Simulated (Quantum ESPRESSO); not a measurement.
# NaGdS2: parallel and opposed starts

Does NaGdS2 prefer parallel or opposed moments, or none?

Program: Quantum ESPRESSO 7.5. Level of theory: PBE with U = 6 eV on Gd f (atomic projectors); plane waves with SSSP 1.3 efficiency PBE potentials, no spin-orbit coupling. Results are calculated unless marked as measured.

## (1) The structure

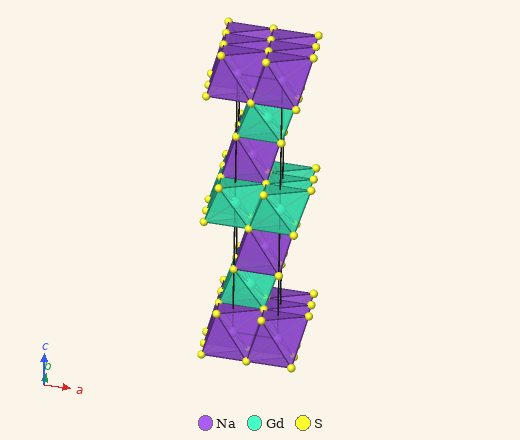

The starting structure, seen slightly off an axis (sodium purple, gadolinium teal, sulfur yellow). 1×2×1 cells are drawn. This picture shows the conventional cell, with its axes. Some periodic images of atoms are drawn too.

Coordinates:

```cif
data_structure
_symmetry_space_group_name_H-M 'R-3m:H'
_symmetry_Int_Tables_number 166
_cell_length_a 4.0138
_cell_length_b 4.0138
_cell_length_c 19.8780
_cell_angle_alpha 90.000
_cell_angle_beta 90.000
_cell_angle_gamma 120.000
_cell_volume 277.34
loop_
_atom_site_label
_atom_site_type_symbol
_atom_site_symmetry_multiplicity
_atom_site_Wyckoff_symbol
_atom_site_fract_x
_atom_site_fract_y
_atom_site_fract_z
_atom_site_occupancy
Na1 Na 3 a 0.00000 0.00000 0.00000 1
Gd1 Gd 3 b 0.66667 0.33333 0.83333 1
S1 S 6 c 0.33333 0.66667 0.90999 1
```

The cell comes from the Crystallography Open Database.

## (2) Run 1 (ferro +)

The signs are those of the starting moments on the seeded atoms, the atoms that are given a moment.

File pw.in:

```
&CONTROL
  calculation = 'scf'
  prefix = 'pwscf'
  outdir = './tmp'
  pseudo_dir = './pseudo'
  disk_io = 'nowf'
/
&SYSTEM
  ibrav = 0
  nat = 4
  ntyp = 3
  ecutwfc = 50
  ecutrho = 400
  nbnd = 31
  occupations = 'smearing'
  smearing = 'fd'
  degauss = 0.00999582
  nspin = 2
  starting_magnetization(1) = 0
  starting_magnetization(2) = 0.3889
  starting_magnetization(3) = 0
/
&ELECTRONS
  conv_thr = 8d-09
  electron_maxstep = 150
  mixing_beta = 0.7
/
ATOMIC_SPECIES
Na     22.9898 na_pbe_v1.5.uspp.F.UPF
Gd    157.2500 Gd.paw.z_18.atompaw.wentzcovitch.v1.2.upf
S      32.0600 s_pbe_v1.4.uspp.F.UPF
CELL_PARAMETERS bohr
   3.7924913595    2.1895959072   12.5213253018
  -3.7924913595    2.1895959072   12.5213253018
   0.0000000000   -4.3791918147   12.5213253018
ATOMIC_POSITIONS crystal
Na      0.0000000000    0.0000000000    0.0000000000
Gd      0.5000000000    0.5000000000    0.5000000000
S       0.2433200000    0.2433200000    0.2433200000
S       0.7566800000    0.7566800000    0.7566800000
K_POINTS automatic
6 6 6 0 0 0
HUBBARD {atomic}
U Gd-4f 6.0000
```

On the command line:

```console
> OMP_NUM_THREADS=1 mpirun -n 4 pw.x -nk 4 -in pw.in > pw.out
```

The program printed:

```text
Program PWSCF v.7.5 starts

     file Gd.paw.z_18.atompaw.wentzcovitch.v1.2.upf: wavefunction(s)  6S 0P 5D 0D 4F 0F renormalized
     Message from routine setup:
     using ibrav=0 with symmetry is DISCOURAGED, use correct ibrav instead

     K-points division:     npool     =       4
     Subspace diagonalization in iterative solution of the eigenvalue problem:

     G-vector sticks info
     --------------------
     sticks:   dense  smooth     PW     G-vecs:    dense   smooth      PW
     Sum        3073    1537    479                84205    29793    5203

     Using Slab Decomposition

     bravais-lattice index     =            0
     lattice parameter (alat)  =      13.2650  a.u.
     unit-cell volume          =     623.8643 (a.u.)^3
     number of atoms/cell      =            4
     number of atomic types    =            3
     number of electrons       =        39.00
     number of Kohn-Sham states=           31
     kinetic-energy cutoff     =      50.0000  Ry
     charge density cutoff     =     400.0000  Ry
     scf convergence threshold =      8.0E-09
     mixing beta               =       0.7000
     number of iterations used =            8  plain     mixing
     Exchange-correlation=  SLA  PW   PBX  PBC
                           (   1   4   3   4   0   0   0)
     Hubbard projectors: atomic
     Hubbard parameters of DFT+U (Dudarev formulation) in eV:
     U(Gd-4f) =  6.0000

     Internal variables: lda_plus_u =T, lda_plus_u_kind = 0

     Internal variables: orbital_resolved =F, hub_pot_fix =F, apply_U = F

     celldm(1)=  13.265026  celldm(2)=   0.000000  celldm(3)=   0.000000
     celldm(4)=   0.000000  celldm(5)=   0.000000  celldm(6)=   0.000000

     crystal axes: (cart. coord. in units of alat)
               a(1) = (   0.285902   0.165065   0.943935 )
               a(2) = (  -0.285902   0.165065   0.943935 )
               a(3) = (   0.000000  -0.330131   0.943935 )

     reciprocal axes: (cart. coord. in units 2 pi/alat)
               b(1) = (  1.748854  1.009701  0.353132 )
               b(2) = ( -1.748854  1.009701  0.353132 )
               b(3) = (  0.000000 -2.019402  0.353132 )

     PseudoPot. # 1 for Na read from file:
     na_pbe_v1.5.uspp.F.UPF
     Pseudo is Ultrasoft, Zval =  9.0
     Generated by new atomic code, or converted to UPF format
     Using radial grid of  819 points,  5 beta functions with:
                l(1) =   0
                l(2) =   0
                l(3) =   1
                l(4) =   1
                l(5) =   2
     Q(r) pseudized with  8 coefficients,  rinner =    1.250   1.250   1.250
                                                       1.250   1.250

     PseudoPot. # 2 for Gd read from file:
     Gd.paw.z_18.atompaw.wentzcovitch.v1.2.upf
     Pseudo is Projector augmented-wave + core cor, Zval = 18.0
     Generated using ATOMPAW code
     Shape of augmentation charge: BESSEL
     Using radial grid of 1110 points,  8 beta functions with:
                l(1) =   0
                l(2) =   0
                l(3) =   1
                l(4) =   1
                l(5) =   2
                l(6) =   2
                l(7) =   3
                l(8) =   3
     Q(r) pseudized with 0 coefficients

     PseudoPot. # 3 for S  read from file:
     s_pbe_v1.4.uspp.F.UPF
     Pseudo is Ultrasoft + core correction, Zval =  6.0
     Generated by new atomic code, or converted to UPF format
     Using radial grid of  907 points,  6 beta functions with:
                l(1) =   0
                l(2) =   0
                l(3) =   1
                l(4) =   1
                l(5) =   2
                l(6) =   2
     Q(r) pseudized with  8 coefficients,  rinner =    1.300   1.300   1.300
                                                       1.300   1.300

     atomic species   valence    mass     pseudopotential
     Na                9.00    22.98980     Na( 1.00)
     Gd               18.00   157.25000     Gd( 1.00)
     S                 6.00    32.06000     S ( 1.00)

     Starting magnetic structure
     atomic species   magnetization
     Na              0.000
     Gd              0.389
     S               0.000

     12 Sym. Ops., with inversion, found

   Cartesian axes

     site n.     atom                  positions (alat units)
         1        Na     tau(   1) = (   0.0000000   0.0000000   0.0000000  )
         2        Gd     tau(   2) = (   0.0000000  -0.0000000   1.4159029  )
         3        S      tau(   3) = (   0.0000000  -0.0000000   0.6890350  )
         4        S      tau(   4) = (   0.0000000  -0.0000000   2.1427708  )

     number of k points=    32  Fermi-Dirac smearing, width (Ry)=  0.0100
                       cart. coord. in units 2pi/alat
        k(    1) = (   0.0000000   0.0000000   0.0000000), wk =   0.0046296
        k(    2) = (   0.0000000  -0.3365671   0.0588553), wk =   0.0277778
        k(    3) = (   0.0000000  -0.6731341   0.1177105), wk =   0.0277778
        k(    4) = (   0.0000000   1.0097012  -0.1765658), wk =   0.0138889
        k(    5) = (  -0.2914756  -0.1682835   0.1177105), wk =   0.0277778
        [... 27 further k-points ...]

     Dense  grid:    84205 G-vectors     FFT dimensions: (  90,  90,  90)

     Smooth grid:    29793 G-vectors     FFT dimensions: (  60,  60,  60)

     Generating pointlists ...
     new r_m :   0.1720 (alat units)  2.2822 (a.u.) for type    1
     new r_m :   0.1630 (alat units)  2.1619 (a.u.) for type    2
     new r_m :   0.1630 (alat units)  2.1619 (a.u.) for type    3

     Initial potential from superposition of free atoms

     starting charge      38.9885, renormalised to      39.0000

     STARTING HUBBARD OCCUPATIONS:

     =================== HUBBARD OCCUPATIONS ===================
     ------------------------ ATOM    2 ------------------------
     Tr[ns(  2)] (up, down, total) =   7.00000  0.00000  7.00000
     Atomic magnetic moment for atom   2 =   7.00000
     [... lines left out ...]
     Number of occupied Hubbard levels =    7.0000

     Atomic wfc used for Hubbard projectors are NOT orthogonalized

     Starting wfcs are   45 randomized atomic wfcs
     Checking if some PAW data can be deallocated...

     Self-consistent Calculation

     iteration #  1     ecut=    50.00 Ry     beta= 0.70
     Davidson diagonalization with overlap
     ethr =  1.00E-02,  avg # of iterations =  6.4

     =================== HUBBARD OCCUPATIONS ===================
     ------------------------ ATOM    2 ------------------------
     Tr[ns(  2)] (up, down, total) =   7.00920  0.04245  7.05164
     Atomic magnetic moment for atom   2 =   6.96675
     [... lines left out ...]
     Number of occupied Hubbard levels =    7.0516

     total energy              =    -827.93141487 Ry
     estimated scf accuracy    <       0.46886631 Ry

     total magnetization       =     7.00 Bohr mag/cell
     absolute magnetization    =     7.42 Bohr mag/cell

     iteration #  2     ecut=    50.00 Ry     beta= 0.70
     Davidson diagonalization with overlap
     ethr =  1.20E-03,  avg # of iterations =  2.2

     total energy              =    -827.99233785 Ry
     estimated scf accuracy    <       0.20390337 Ry

     total magnetization       =     7.00 Bohr mag/cell
     absolute magnetization    =     7.40 Bohr mag/cell

     iteration #  3     ecut=    50.00 Ry     beta= 0.70
     Davidson diagonalization with overlap
     ethr =  5.23E-04,  avg # of iterations =  2.4

     total energy              =    -828.04990926 Ry
     estimated scf accuracy    <       0.06769760 Ry

     total magnetization       =     7.00 Bohr mag/cell
     absolute magnetization    =     7.27 Bohr mag/cell

     [... further iterations left out ...]

     iteration #  9     ecut=    50.00 Ry     beta= 0.70
     Davidson diagonalization with overlap
     ethr =  2.41E-09,  avg # of iterations =  1.9

     total energy              =    -828.06742480 Ry
     estimated scf accuracy    <       0.00000015 Ry

     total magnetization       =     7.00 Bohr mag/cell
     absolute magnetization    =     7.20 Bohr mag/cell

     iteration # 10     ecut=    50.00 Ry     beta= 0.70
     Davidson diagonalization with overlap
     ethr =  3.90E-10,  avg # of iterations =  4.0

     total energy              =    -828.06742490 Ry
     estimated scf accuracy    <       0.00000004 Ry

     total magnetization       =     7.00 Bohr mag/cell
     absolute magnetization    =     7.20 Bohr mag/cell

     iteration # 11     ecut=    50.00 Ry     beta= 0.70
     Davidson diagonalization with overlap
     ethr =  1.11E-10,  avg # of iterations =  2.2

     total energy              =    -828.06742490 Ry
     estimated scf accuracy    <          8.6E-09 Ry

     total magnetization       =     7.00 Bohr mag/cell
     absolute magnetization    =     7.20 Bohr mag/cell

     iteration # 12     ecut=    50.00 Ry     beta= 0.70
     Davidson diagonalization with overlap
     ethr =  2.20E-11,  avg # of iterations =  4.3

     Magnetic moment per site  (integrated on atomic sphere of radius R)
     atom   1 (R=0.172)  charge=  8.1892  magn= -0.0027
     atom   2 (R=0.163)  charge= 15.0504  magn=  6.9849
     atom   3 (R=0.163)  charge=  5.0961  magn= -0.0400
     atom   4 (R=0.163)  charge=  5.0961  magn= -0.0400

     End of self-consistent calculation

     =================== HUBBARD OCCUPATIONS ===================
     ------------------------ ATOM    2 ------------------------
     Tr[ns(  2)] (up, down, total) =   7.01038  0.04673  7.05711
     Atomic magnetic moment for atom   2 =   6.96365
     [... lines left out ...]
     Number of occupied Hubbard levels =    7.0571

     [... lines left out ...]
     the Fermi energy is     7.5631 ev

!    total energy              =    -828.06742490 Ry
     estimated scf accuracy    <          5.4E-09 Ry
     smearing contrib. (-TS)   =      -0.00001139 Ry
     internal energy E=F+TS    =    -828.06741350 Ry

     The total energy is F=E-TS. E is the sum of the following terms:
     one-electron contribution =    -206.79752635 Ry
     hartree contribution      =     121.62166803 Ry
     xc contribution           =     -55.05505190 Ry
     ewald contribution        =    -222.26904554 Ry
     Hubbard energy            =       0.00790954 Ry
     one-center paw contrib.   =    -465.57536728 Ry

     total magnetization       =     7.00 Bohr mag/cell
     absolute magnetization    =     7.20 Bohr mag/cell

     convergence has been achieved in  12 iterations

=------------------------------------------------------------------------------=
   JOB DONE.
=------------------------------------------------------------------------------=
```

Wall time 2 min (4 MPI ranks of Arm Neoverse V1, shared host); peak memory 1.6 GiB; 7.9 min of CPU time.

Spin moment in the atom's sphere by atom:

| atom | spin moment in the atom's sphere (μB) |
| --- | --- |
| Na1 | 0.00 |
| Gd2 | 6.98 |
| S3 | -0.04 |
| S4 | -0.04 |

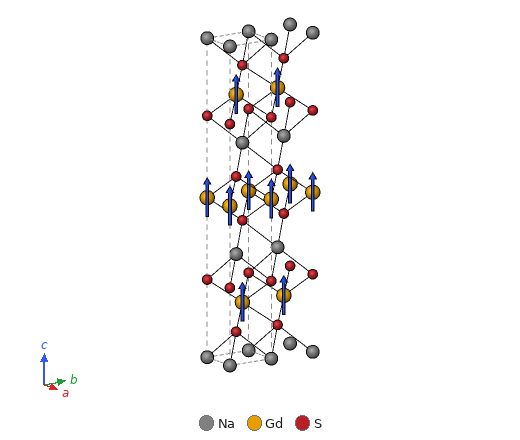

Spin moment in the atom's sphere as arrows, the longest 6.98 μB. Up and down stand for the sign. Arrows give size and sign along the axis of quantisation, drawn up and down the page. Bonds to atoms that aren't drawn are left out. 1×2×1 conventional cells are drawn. Some periodic images of atoms are drawn too.

Read from the output:

* smearing term TS: 1.55e-4 eV
* magnetization: 7 μB
* absolute magnetization: 7.199 μB
* final state: ferromagnetic

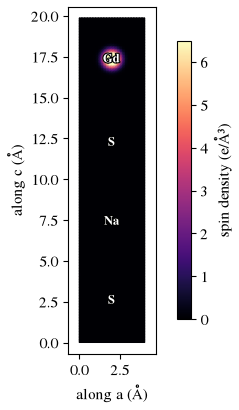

Spin density in the ac plane of the conventional cell at fractional y = 0.000, with atoms of Na and Gd and S within 0.2 Å of it. The map starts off the cell's origin, so that atoms lie inside it.

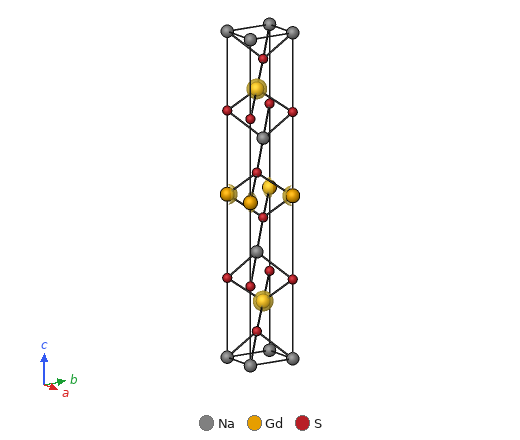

Surface of spin density = 2.2 e/Å³, which holds about 70 % of the integral of its size. Bonds to atoms that aren't drawn are left out.

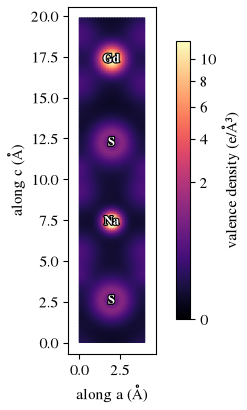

Valence density in the ac plane of the conventional cell at fractional y = 0.000, with atoms of Na and Gd and S within 0.2 Å of it. It is the smooth field of the valence electrons, not physical close to the nuclei. The map starts off the cell's origin, so that atoms lie inside it. The colour scale is stretched toward low values.

(Part 1 of 2 ends here.)

[Logs and program files are shortened in this print: banners, set-up blocks, solver, clock and traceback lines can be left out without a mark of their own.]

[Logs are printed without paths, hosts, clocks, repeated set-up lines and the standing remarks that a program may print on its own settings, such as how far it seeks lower states.]

[Hosts, paths, dates, database ids (printed as entryN), source tags and the programs' standing remarks are cut or masked in the printed files.]

[Where a cell is said to come from a database of computed structures, the database is the Materials Project.]
